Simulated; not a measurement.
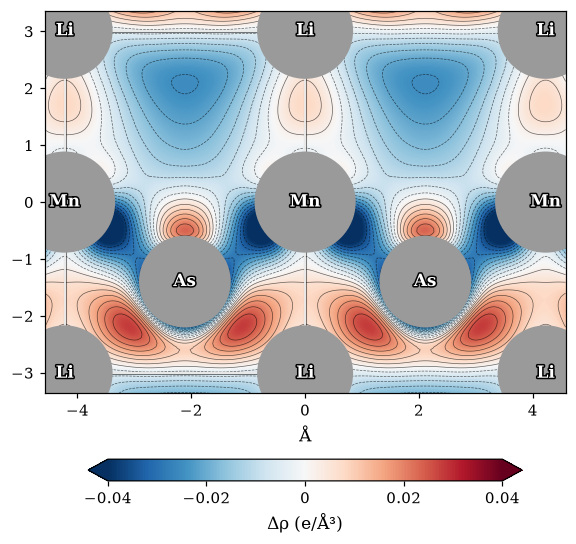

Figure 1: Li3MnAs2. Density of the crystal less the densities of its Li sublattice and of the rest (Mn and As), each computed alone with the atoms in place (the rest with spin, the Li sublattice without): a map on the (100) plane of the conventional cell, with grey discs over the atomic cores. Cores are masked to 0.8 Å (Li), 0.9 Å (Mn) and 0.8 Å (As).

Space group P-4m2; spin-polarised. Net moment 4.0 μB in the 6-atom cell of the calculation; other magnetic orders weren't tried. r2SCAN tends to overestimate the moments of metals. The cell comes from a database of computed structures, not from a measurement.

Theory: DFT r2SCAN, scalar-relativistic, plane waves, PAW.

Core electrons are frozen (PAW), so the fields are smoothed inside the atomic spheres.

Input file:

```
crystal:
  lattice:
    - [4.225829, 0.0, 0.0]
    - [0.0, 4.225829, 0.0]
    - [0.0, 0.0, 6.017895]
  atoms:
    - { symbol: Li, position: [0.5, 0.5, 0.0] }
    - { symbol: Li, position: [0.0, 0.0, 0.0] }
    - { symbol: Li, position: [0.5, 0.5, 0.5] }
    - { symbol: Mn, position: [0.0, 0.0, 0.5], spin: 4.0 }
    - { symbol: As, position: [0.0, 0.5, 0.26791] }
    - { symbol: As, position: [0.5, 0.0, 0.73209] }
magnetization:
  spin_polarized: true
basis:
  ecutwfc: 500
  fft_grid_basis: typed
kpoints:
  mp_grid: { grid: [8, 8, 6] }
hamiltonian:
  xc: r2scan
  pseudopotentials: { kind: paw }
scf:
  occupations: { method: gaussian, width: 0.05 }
output:
  forces: true
  stress: true
  eigenvalues: true
  bader: true
  write_density: true
  volumetric_format: npy
  populations: true
  elf: true
```

Launched as:

```sh
dft run input.yaml --threads 2 --pin off --max-ram 4096MiB --backend cpu --events-out ev --progress --plain --runs-dir out
```

The picture shows the conventional cell (a = 4.23 Å, b = 4.23 Å, c = 6.02 Å, α = 90.00°, β = 90.00°, γ = 90.00°).

### Which way does charge flow, and where does it go?

Over the whole cell, outside the masked cores, the largest gain, 0.07 e/Å³, lies 1.0 Å from an arsenic nucleus and 1.6 Å from a lithium one, and the largest loss lies at the edge of the masked core of Mn.
About 0.2 e is rearranged for each Li atom.
By Bader's partition Li carries +0.86 e, so it gives electrons to the rest.

### What is E(crystal) − E(Li sublattice) − E(rest) for each Li atom?

E(crystal) − E(Li sublattice) − E(rest) is −2.5 eV for each Li atom (negative: bound). The references are the frozen sublattices, not the elements, so this isn't a formation energy. A moment in a sublattice run without spin would make it less negative.

Cost: 3 timed runs behind this (inputs of 3 to 6 atoms) needed 2.9 to 15 min of wall time each, on 2 threads of Arm Neoverse N1. The hosts were shared, and the program was a development build.
